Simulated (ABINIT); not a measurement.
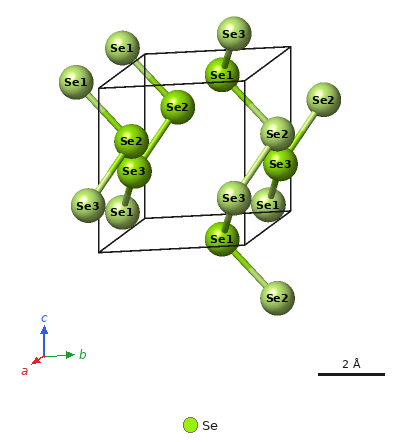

*The input geometry (ball-and-stick view of the cell of the calculation, seen slightly off an axis; neighbours outside the cell are drawn fainter; atoms are numbered from 1 in the order of the input).*

## Se: density-of-states run (part 1 of 2)

System: Se (3 atoms in the cell).
Method: Kohn-Sham DFT of a periodic cell, revPBE with D3(BJ), spin-orbit coupling, JTH PAW PBE v2.0, no spin polarisation (ABINIT 10.8.3).

The structure derives from an entry of the Crystallography Open Database. The geometry was changed: volume scaled by 1.15.

## Input file
```
# Datasets: ground state, then fixed potential
ndtset 2

# Pseudopotentials
pp_dirpath "./"
pseudos "Se.GGA_PBE-JTH.xml"

# Structure
acell 8.6444049986 8.6444049986 9.8073667264
rprim
     1.0000000000     0.0000000000     0.0000000000
    -0.5000000000     0.8660254038     0.0000000000
     0.0000000000     0.0000000000     1.0000000000
ntypat 1
znucl 34
natom 3
typat 1 1 1
xred
     0.7746000000     0.7746000000     0.0000000000
     0.0000000000     0.2254000000     0.6666666667
     0.2254000000     0.0000000000     0.3333333333
chkprim 0
chksymtnons 0
tolsym 1.0e-6

# Plane-wave basis
ecut 15.0
pawecutdg 30.0

# Exchange and correlation
ixc 14
vdw_xc 7

# Bands and occupations
occopt 3
tsmear 0.1 eV

# Spin
nspinor 2
nspden 1
pawspnorb 1

# SCF cycle
nstep 100

# Output
iomode 3
prtwf 0
prteig 0
prtebands 0
enunit 2
prtden1 1

# Dataset 1
kptopt1 4
ngkpt1 7 7 6
nshiftk1 1
shiftk1 0.0 0.0 0.0
nband1 26
tolvrs1 1.0e-9

# Dataset 2: density of states
iscf2 -3
getden2 1
nband2 30
nbdbuf2 2
tolwfr2 1.0e-10
kptopt2 4
ngkpt2 10 10 8
nshiftk2 1
shiftk2 0.0 0.0 0.0
prtdos2 2
dosdeltae2 0.02 eV
```

Launch command:
```bash
abinit run.abi > log 2>&1
```

## Log
```
.Version 10.8.3 of ABINIT
 DATASET    1 : space group P3_1 2 1 (#152); Bravais hP (primitive hexag.)
================================================================================
 Values of the parameters that define the memory need for DATASET  1.
     intxc =       0    ionmov =       0      iscf =      17    lmnmax =       8
     lnmax =       4     mgfft =      36  mpssoang =       2    mqgrid =    3001
     natom =       3  nloc_mem =       2    nspden =       1   nspinor =       2
    nsppol =       1      nsym =       6    n1xccc =       1    ntypat =       1
    occopt =       3   xclevel =       2
       mpw =        1811          nfft =       36864          nkpt =          58
 PAW method is used; the additional fine FFT grid is defined by:
   mgfftf=        50    nfftf =    101250
================================================================================
================================================================================

 DATASET    2 : space group P3_1 2 1 (#152); Bravais hP (primitive hexag.)
================================================================================
 Values of the parameters that define the memory need for DATASET  2.
     intxc =       0    ionmov =       0      iscf =      -3    lmnmax =       8
     lnmax =       4     mgfft =      36  mpssoang =       2    mqgrid =    3001
     natom =       3  nloc_mem =       2    nspden =       1   nspinor =       2
    nsppol =       1      nsym =       6    n1xccc =       1    ntypat =       1
    occopt =       3   xclevel =       2
       mpw =        1811          nfft =       36864          nkpt =         146
 PAW method is used; the additional fine FFT grid is defined by:
   mgfftf=        50    nfftf =    101250
================================================================================
================================================================================

--------------------------------------------------------------------------------
------------- Echo of variables that govern the present computation ------------
--------------------------------------------------------------------------------
 -outvars: echo values of preprocessed input variables --------
            acell      8.6444049986E+00  8.6444049986E+00  9.8073667264E+00 Bohr
              amu      7.89600000E+01
          chkprim           0
      chksymtnons           0
        dosdeltae1     0.00000000E+00 Hartree
        dosdeltae2     7.34986444E-04 Hartree
             ecut      1.50000000E+01 Hartree
           enunit           2
           getden1          0
           getden2          1
             iscf1         17
             iscf2         -3
                       outvar_i_n : Printing only first  50 k-points.
              ixc          14
           jdtset        1    2
                       outvar_i_n : Printing only first  50 k-points.
           kptopt           4
         kptrlatt1       7    0    0      0    7    0      0    0    6
         kptrlatt2      10    0    0      0   10    0      0    0    8
          kptrlen1     5.88442004E+01
          kptrlen2     7.84589338E+01
            natom           3
            nband1         26
            nband2         30
           nbdbuf1          0
           nbdbuf2          2
           ndtset           2
            ngfft          32      32      36
          ngfftdg          45      45      50
             nkpt1         58
             nkpt2        146
          nspinor           2
            nstep         100
             nsym           6
           ntypat           1
                       prtocc : prtvol=0, do not print more k-points.
                       prtocc : prtvol=0, do not print more k-points.
           occopt           3
        pawcpxocc           2
        pawecutdg      3.00000000E+01 Hartree
        pawspnorb           1
         pawxcdev           0
           prtdos1          0
           prtdos2          2
        prtebands           0
           prteig           0
            prtwf           0
            rprim      1.0000000000E+00  0.0000000000E+00  0.0000000000E+00
                      -5.0000000000E-01  8.6602540380E-01  0.0000000000E+00
                       0.0000000000E+00  0.0000000000E+00  1.0000000000E+00
          spgroup         152
           tolsym      1.00000000E-06
           tolvrs1     1.00000000E-09
           tolvrs2     0.00000000E+00
           tolwfr1     0.00000000E+00
           tolwfr2     1.00000000E-10
           tsmear      3.67493222E-03 Hartree
            typat      1  1  1
           useylm           1
           vdw_xc           7
                       outvars : Printing only first  50 k-points.
           xangst      1.7716736886E+00  3.0686288432E+00 -9.6031237907E-17
                      -5.1553737337E-01  8.9293692390E-01  3.4598899780E+00
                       1.0310747467E+00  0.0000000000E+00  1.7299449890E+00
            xcart      3.3479780560E+00  5.7988680956E+00 -1.8147273918E-16
                      -9.7422444334E-01  1.6874062339E+00  6.5382444843E+00
                       1.9484488867E+00  0.0000000000E+00  3.2691222421E+00
             xred      7.7460000000E-01  7.7460000000E-01 -1.8503717077E-17
                       1.0021694708E-18  2.2540000000E-01  6.6666666667E-01
                       2.2540000000E-01  0.0000000000E+00  3.3333333333E-01
            znucl       34.00000

================================================================================

 chkinp: Checking input parameters for consistency, jdtset=   1.

 chkinp: Checking input parameters for consistency, jdtset=   2.

================================================================================
== DATASET  1 ==================================================================

--- !DatasetInfo
iteration_state: {dtset: 1, }
dimensions: {natom: 3, nkpt: 58, mband: 26, nsppol: 1, nspinor: 2, nspden: 1, mpw: 1811, }
cutoff_energies: {ecut:  15.0, pawecutdg:  30.0, }
electrons: {nelect:   1.80000000E+01, charge:   0.00000000E+00, occopt:   3.00000000E+00, tsmear:   3.67493222E-03, }
meta: {optdriver: 0, ionmov: 0, optcell: 0, iscf: 17, paral_kgb: 0, }
...

 Exchange-correlation functional for the present dataset will be:
  GGA: revPBE functional - ixc=14
  Zhang and Yang, PRL 80, 890 (1998)

 Real(R)+Recip(G) space primitive vectors, cartesian coordinates (Bohr,Bohr^-1):
 R(1)=  8.6444050  0.0000000  0.0000000  G(1)=  0.1156818  0.0667889  0.0000000
 R(2)= -4.3222025  7.4862743  0.0000000  G(2)=  0.0000000  0.1335778  0.0000000
 R(3)=  0.0000000  0.0000000  9.8073667  G(3)=  0.0000000  0.0000000  0.1019642
 Unit cell volume ucvol=  6.3467773E+02 bohr^3
 Angles (23,13,12)=  9.00000000E+01  9.00000000E+01  1.20000000E+02 degrees

 Coarse grid specifications (used for wave-functions):

 getcut: wavevector=  0.0000  0.0000  0.0000  ngfft=  32  32  36
         ecut(hartree)=     15.000   => boxcut(ratio)=   2.10542

 Fine grid specifications (used for densities):

 getcut: wavevector=  0.0000  0.0000  0.0000  ngfft=  45  45  50
         ecut(hartree)=     30.000   => boxcut(ratio)=   2.06439

--- Pseudopotential description ------------------------------------------------
- pspini: atom type   1  psp file is ./Se.GGA_PBE-JTH.xml
 Pseudopotential format is: paw10
 basis_size (lnmax)=  4 (lmn_size=  8), orbitals=   0   0   1   1
 Spheres core radius: rc_sph= 2.21132333
 Shapefunction is BESSEL type: shapef(r,l)=aa(1,l)*jl(q(1,l)*r)+aa(2,l)*jl(q(2,l)*r)
 Radius for shape functions =  2.00656599
 Compensation charge density is not taken into account in XC energy/potential

   1.68451029E+03                                ecore*ucvol(ha*bohr**3)
--------------------------------------------------------------------------------

================================================================================

--- !BeginCycle
iteration_state: {dtset: 1, }
solver: {iscf: 17, nstep: 100, nline: 4, wfoptalg: 10, }
tolerances: {tolvrs: 1.00E-09, }
...

     iter   Etot(hartree)      deltaE(h)  residm     nres2
 ETOT  1  -28.648875796126    -2.865E+01 2.914E-02 1.727E+00
 ETOT  2  -28.680363935019    -3.149E-02 5.729E-03 2.038E-01
 ETOT  3  -28.680224201505     1.397E-04 6.704E-04 5.757E-03
 ETOT  4  -28.680299897547    -7.570E-05 2.114E-04 7.743E-04
 ETOT  5  -28.680329439583    -2.954E-05 4.202E-05 4.653E-05
 ETOT  6  -28.680332719203    -3.280E-06 2.173E-05 7.613E-06
 ETOT  7  -28.680333547542    -8.283E-07 3.123E-06 4.427E-07
 ETOT  8  -28.680333577755    -3.021E-08 1.874E-06 6.721E-08
 ETOT  9  -28.680333585646    -7.891E-09 2.957E-07 3.046E-09
 ETOT 10  -28.680333585770    -1.245E-10 1.968E-07 4.251E-10

 At SCF step   10       nres2   =  4.25E-10 < tolvrs=  1.00E-09 =>converged.

 Cartesian components of stress tensor (hartree/bohr^3)
  sigma(1 1)=  1.76442693E-04  sigma(3 2)=  0.00000000E+00
  sigma(2 2)=  1.76442693E-04  sigma(3 1)=  0.00000000E+00
  sigma(3 3)=  2.34953881E-04  sigma(2 1)=  0.00000000E+00

--- !ResultsGS
iteration_state: {dtset: 1, }
comment   : Summary of ground state results
lattice_vectors:
- [  8.6444050,   0.0000000,   0.0000000, ]
- [ -4.3222025,   7.4862743,   0.0000000, ]
- [  0.0000000,   0.0000000,   9.8073667, ]
lattice_lengths: [   8.64440,    8.64440,    9.80737, ]
lattice_angles: [ 90.000,  90.000, 120.000, ] # degrees, (23, 13, 12)
lattice_volume:   6.3467773E+02
convergence: {deltae: -1.245E-10, res2:  4.251E-10, residm:  1.968E-07, diffor: null, }
etotal    :  -2.86803336E+01
entropy   :   0.00000000E+00
fermie    :  -6.97350047E-03
cartesian_stress_tensor: # hartree/bohr^3
- [  1.76442693E-04,   0.00000000E+00,   0.00000000E+00, ]
- [  0.00000000E+00,   1.76442693E-04,   0.00000000E+00, ]
- [  0.00000000E+00,   0.00000000E+00,   2.34953881E-04, ]
pressure_GPa:  -5.7649E+00
xred      :
- [  7.7460E-01,   7.7460E-01,  -1.8504E-17, Se]
- [  1.0022E-18,   2.2540E-01,   6.6667E-01, Se]
- [  2.2540E-01,   0.0000E+00,   3.3333E-01, Se]
cartesian_forces: # hartree/bohr
- [  7.44175019E-03,   1.28894894E-02,  -3.25488467E-24, ]
- [  7.44175019E-03,  -1.28894894E-02,  -3.25488467E-24, ]
- [ -1.48835004E-02,  -9.76807725E-19,   6.50976935E-24, ]
force_length_stats: {min:   1.48835004E-02, max:   1.48835004E-02, mean:   1.48835004E-02, }
...

 Integrated electronic density in atomic spheres:
 ------------------------------------------------
 Atom  Sphere_radius  Integrated_density
    1        2.21132          3.79679421
    2        2.21132          3.79427737
    3        2.21132          3.79427737

================================================================================

 ----iterations are completed or convergence reached----

 Mean square residual over all n,k,spin=   30.973E-11; max=  19.682E-08
 reduced coordinates (array xred) for    3 atoms
       0.774600000000      0.774600000000     -0.000000000000
       0.000000000000      0.225400000000      0.666666666667
       0.225400000000      0.000000000000      0.333333333333
 rms dE/dt=  7.4281E-02; max dE/dt=  1.2866E-01; dE/dt below (all hartree)
    1      -0.064329502557     -0.064329502557      0.000000000000
    2      -0.064329502557      0.128659005113      0.000000000000
    3       0.128659005113     -0.064329502557     -0.000000000000

 cartesian coordinates (angstrom) at end:
    1      1.77167368861426     3.06862884316800    -0.00000000000000
    2     -0.51553737337162     0.89293692389629     3.45988997803893
    3      1.03107474674323     0.00000000000000     1.72994498901946

 cartesian forces (hartree/bohr) at end:
    1      0.00744175019184     0.01288948942927    -0.00000000000000
    2      0.00744175019184    -0.01288948942927    -0.00000000000000
    3     -0.01488350038368    -0.00000000000000     0.00000000000000
 frms,max,avg= 8.5929930E-03 1.4883500E-02   0.000E+00  0.000E+00  0.000E+00 h/b
```
